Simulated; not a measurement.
YSi: single-point calculation

YSi (Cmcm, 4 atoms in the cell), computed with DFT, PBE, plane waves, PAW, no spin polarisation.

The structure derives from a Materials Project entry. Figures and captions count atoms from 1; the log counts them from 0 in places.

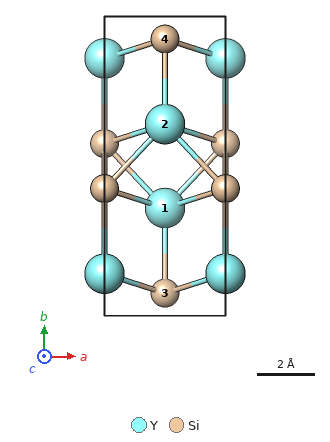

Fig. 1: The input geometry (ball-and-stick view of the cell 2 times as large as that of the calculation, set on its symmetry axes, along the c axis; atoms are numbered from 1 in the order of the input). Near neighbours in the crystal (not all of them lie inside the picture): Y has 7 Si at 2.96 to 3.12 Å; Si has 2 Si at 2.50 Å and 7 Y at 2.96 to 3.12 Å.

Results in brief:

```json
{"quantity": "outcome", "value": "converged"}
{"quantity": "space group (tolerance 0.01 Å)", "value": "Cmcm (63)"}
{"quantity": "electrons treated", "value": "30"}
{"quantity": "free energy", "value": "−8972.4957 eV"}
{"quantity": "Fermi energy", "value": "10.420 eV"}
{"quantity": "gap on the k-point mesh", "value": "none (metallic)"}
{"quantity": "pressure", "value": "0.00 GPa"}
{"quantity": "largest force (length of the vector)", "value": "under 0.001 eV/Å"}
{"quantity": "hardware", "value": "1 thread of Intel Xeon (Sapphire Rapids), 192 GiB of memory available, shared host"}
{"quantity": "wall time", "value": "65 s"}
{"quantity": "peak memory", "value": "0.5 GiB"}
```

Notes:

These settings are looser than, or depart from, a standard set-up, so the numbers are not reference values for this system. Results for this metal are sensitive to the k-point mesh.

Input file:
```yaml
crystal:
  lattice:
    - [2.1341486176, -5.2776321559, 0.0]
    - [2.1341486176, 5.2776321559, 0.0]
    - [0.0, 0.0, 3.8585977029]
  atoms:
    - { symbol: "Y", position: [0.1401261684, 0.8598738316, 0.25] }
    - { symbol: "Y", position: [0.8598738316, 0.1401261684, 0.75] }
    - { symbol: Si, position: [0.4247237206, 0.5752762794, 0.25] }
    - { symbol: Si, position: [0.5752762794, 0.4247237206, 0.75] }
basis:
  ecutwfc: 420
kpoints:
  mp_grid: { grid: [4, 4, 4] }
  band_path:
    path:
      - [[0.0, 0.0, 0.0], [-0.5, 0.5, 0.0], [-0.29088002, 0.70911998, 0.0]]
      - [[0.29088002, 0.29088002, 0.0], [0.0, 0.0, 0.0], [0.0, 0.0, 0.5], [0.29088002, 0.29088002, 0.5]]
      - [[-0.29088002, 0.70911998, 0.5], [-0.5, 0.5, 0.5], [-0.5, 0.5, 0.0]]
      - [[0.0, 0.0, 0.0], [0.0, 0.5, 0.0], [0.0, 0.5, 0.5], [0.0, 0.0, 0.5], [-0.5, 0.5, 0.5]]
    npoints: 14
hamiltonian:
  xc: pbe
scf:
  occupations: { method: fermi_dirac, width: 0.15 }
  n_extra_bands: 10
output:
  forces: true
  stress: true
  eigenvalues: true
  populations: true
  dos: { projected: true, de: 0.02, nscf_kmesh: { grid: [6, 6, 6] } }
  bader: true
  write_density: true
  write_potential: true
  elf: true
  volumetric_format: npy
```

Launch command:
```bash
dft run input.yaml --threads 1 --pin off --max-ram 2560MiB --backend cpu --events-out ev --progress --plain --runs-dir out
```

Output:
```
scf.n_extra_bands = 10 over 15 filled bands (N_el = 30.0): the run solves 25 bands
Engine: dft, x86_64-unknown-linux-gnu
Pseudopotentials: kind: paw
Pseudopotential: Y, paw, valence charge 11, recommended cutoff 420 eV (normal), Y.paw
Pseudopotential: Si, paw, valence charge 4, recommended cutoff 420 eV (normal), Si.paw
Functional definition: PBE
  parameter kappa = 0.804
  parameter beta = 0.06672455060314922
  exchange = pbe_x(kappa = kappa, mu = beta*pi^2/3)
  correlation = pbe_c(beta = beta)
Crystal: 4 atoms, lattice volume = 86.921 Å³
Basis set: ecut = 420 eV, 1719 PW (Γ), exchange–correlation on 80×80×54 points (8 copies of the dense FFT grid, shifted against one another)
Bands: 25, of which v1, the nominal top of the filled ones, is band 15 counted from 1 (14 counted from 0)
Symmetry: 8 space group operations
Space group: Cmcm (ITA 63), of the structure as read, at distance tolerance 4.4e-5 Å
k-points: 21 of 64
Non-local potential: Y, projectors of the file, l = 0: 3, l = 1: 2, l = 2: 2, l = 3: 1
Non-local potential: Si, projectors of the file, l = 0: 2, l = 1: 2, l = 2: 2
PAW form: soft (Blöchl's): semilocal exchange-correlation on the pseudo side does not see the compensation charge
PAW one-centre angular grid: Y, 590 points (default); XC on 64 Gauss nodes
PAW one-centre angular grid: Si, 110 points (default); XC on 64 Gauss nodes
Initial density: superposition of atomic densities (neutral atoms: chi_scale 0, normalization atom), corrected by the library's trained network
Initial wavefunctions: pseudopotential atomic-orbital guess
Functional: x = pbe(κ = 0.804, μ = 0.2195149727645171), c = pbe(β = 0.06672455060314922)
SCF iter   1: F=—  HF=-8972.496376 eV  |F-HF|=—  |Δ(HF+E_count)|=         —  Δρ=1.72e-3  dr2=2.12e-3  ethr=1.77e-3  ⟨swp⟩=5.4  Hψ=2501  notcnv=0  defer=3
preconditioner: auto → Kerker (q_TF=auto, 2.285 Å⁻¹)  [metal: Δε(μ)=0.124 eV  Ē_g=7.197 eV  σ=0.150 eV  W_gap=0.20  n_scr=20 (ndim 8)  ℏωp=14.9 eV  f_vac=0.000  D(μ)=1.92/eV (n_scr^D=8)]
SCF iter   2: F=—  HF=-8972.495561 eV  |F-HF|=—  |Δ(HF+E_count)|=   8.15e-4  Δρ=1.02e-3  dr2=8.32e-4  ethr=7.06e-6  ⟨swp⟩=2.2  Hψ=866  notcnv=0  defer=3
SCF iter   3: F=—  HF=-8972.495695 eV  |F-HF|=—  |Δ(HF+E_count)|=   1.34e-4  Δρ=1.87e-4  dr2=3.23e-5  ethr=2.77e-6  ⟨swp⟩=2.0  Hψ=643  notcnv=0  defer=3
SCF iter   4: F=—  HF=-8972.495699 eV  |F-HF|=—  |Δ(HF+E_count)|=   4.15e-6  Δρ=8.39e-5  dr2=9.02e-6  ethr=1.08e-7  ⟨swp⟩=1.2  Hψ=562  notcnv=0  defer=3
SCF iter   5: F=—  HF=-8972.495698 eV  |F-HF|=—  |Δ(HF+E_count)|=   1.23e-6  Δρ=1.06e-5  dr2=1.92e-7  ethr=3.01e-8  ⟨swp⟩=2.3  Hψ=629  notcnv=0  defer=3
SCF iter   6: F=-8972.495698 eV  HF=-8972.495698 eV  |F-HF|=4.05e-9  |Δ(HF+E_count)|=   8.14e-9  Δρ=2.75e-6  dr2=8.15e-9  ethr=3.33e-10  ⟨swp⟩=9.7  Hψ=2884  notcnv=0
SCF 1 converged in 6 iterations: F = -8972.495698 eV  dr2 = 8.15e-9
  greatest PAW one-centre occupation: 0.993 electrons in one spin orbital (limit 2), on the Y atom at site 1 (counted from 0), in its partial waves of l = 0
```

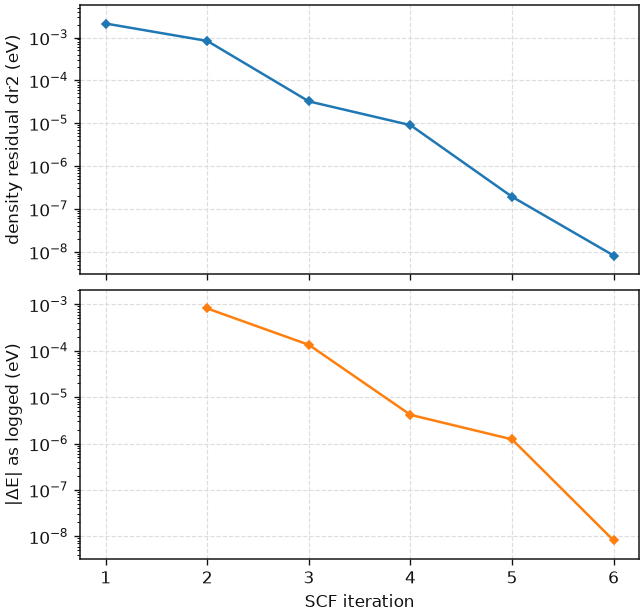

Fig. 2: Convergence of the self-consistent field: density residual dr2 and size of the energy change against the SCF iteration. The residual falls at every step.

```
NSCF: frozen V_eff on 158 k-points
NSCF: frozen V_eff on 52 k-points
SCF converged after 6 iterations
Free energy (F): -8972.495698 eV
Harris-Foulkes:  -8972.495698 eV  (|F-HF|=4.05e-9)
Internal energy: -8972.346266 eV  (E = F + TS)
E sigma→0 (E₀):  -8972.420982 eV
Entropy (-TS):   -0.149432 eV (-37.358 meV/atom)
Fermi energy:    10.419671 eV
--- Per-component energies (eV) ---
  E_band       = -174.472006
  E_kinetic    = 694.513212
  E_local      = -1189.951593  (includes V_loc(G=0)·N_el)
  E_nonlocal   = 150.491955
  E_hartree    = 388.543900
  E_xc         = -459.819028
  E_vxc        = -495.459774  (∫ρ·V_xc dr)
  E_paw        = -6676.063889  (= ΣΔE_a)
  E_vpaw       = -111.153705  (= ΣTr[D̂ρ^β])
  E_aug_tail   = 0.000018  (compensation charges beyond the density's cutoff)
  E_ewald      = -1880.060841
  E_smearing   = -0.149432  (= −TS)
  E_closure    = -0.000000  (closes the sum)
  Σ components = -8972.495698   (vs F -8972.495698, Δ=0.00e0)
--- Forces (eV/Å), atoms counted from 1 ---
  atom   1  Y      0.00000000     0.00040983     0.00000000
  atom   2  Y      0.00000000    -0.00040983     0.00000000
  atom   3  Si     0.00000000     0.00003320     0.00000000
  atom   4  Si     0.00000000    -0.00003320     0.00000000
  max |Σ_I F_I| component: 0.00e0 eV/Å
--- Stress (GPa, compression-positive) ---
        0.002813       0.000000       0.000000
        0.000000       0.003133       0.000000
        0.000000       0.000000       0.002597
  P = ⅓ Tr σ = 0.0028 GPa (0.028 kbar)
--- Band table (eV; the first three rows and the last of 21) ---
  k-point 0: bands = ["-31.7795", "-31.7203", "-12.0350", "-11.8413", "-11.7945", "-11.7691", "-11.6309", "-11.6179", "0.1059", "4.4982", "7.6807", "8.1592", "8.7525", "9.1929", "10.7051", "11.2307", "12.1800", "13.0143", "13.0447", "13.4661", "13.6846", "13.7303", "14.1001", "15.6636", "15.6962"]
  k-point 1: bands = ["-31.7663", "-31.7244", "-11.9690", "-11.8574", "-11.8201", "-11.7689", "-11.7348", "-11.6822", "0.7461", "4.4058", "6.6816", "8.1198", "8.1487", "9.6162", "9.9250", "10.5297", "11.9773", "12.5634", "13.1617", "13.9142", "14.2228", "15.3641", "15.5773", "15.8906", "15.9279"]
  k-point 2: bands = ["-31.7408", "-31.7408", "-11.8854", "-11.8854", "-11.8167", "-11.8167", "-11.7837", "-11.7837", "2.4819", "2.4819", "7.5140", "7.5140", "8.4001", "8.4001", "9.4906", "9.4906", "13.4461", "13.4461", "14.0318", "14.0318", "15.2446", "15.2446", "15.5913", "15.5913", "15.7286"]
  k-point 20: bands = ["-31.7407", "-31.7407", "-12.0450", "-12.0450", "-11.7843", "-11.7843", "-11.6558", "-11.6558", "2.7332", "2.7332", "6.6152", "6.6152", "8.8440", "8.8440", "10.4347", "10.4347", "12.0480", "12.0480", "12.5286", "12.5286", "15.1311", "15.1311", "15.7117", "15.7117", "18.2711"]
--- Löwdin populations: 4 sites ---
  site symbol       q [e]
     0      Y     10.6619
     1      Y     10.6619
     2     Si      4.2581
     3     Si      4.2581
  spilling = 0.005336 (of n_electrons = 30.000000)
--- Bader charges: 4 sites ---
  site symbol  charge [e]  shift [e]
     0      Y      1.4045     0.0000
     1      Y      1.4045     0.0000
     2     Si     -1.4045     0.0000
     3     Si     -1.4045     0.0000
  estimated error of the sums over rays = 5.5e-4 e
```

File bader_charges.tsv:
```
# site	symbol	x_ang	y_ang	z_ang	partial_charge_e	electrons	volume_ang3	relative_density_drop	shared_charge_e	partial_wave_shift_e
# quadrature_error_electrons = 5.5e-4
0	Y	2.1341	3.7986	0.9646	1.40447	37.59553	17.44	-	1.40447	0.00000
1	Y	2.1341	-3.7986	2.8939	1.40449	37.59551	17.44	-	1.40449	0.00000
2	Si	2.1341	0.7946	0.9646	-1.40448	15.40448	26.02	-	-1.40448	0.00000
3	Si	2.1341	-0.7946	2.8939	-1.40449	15.40449	26.03	-	-1.40449	0.00000
```
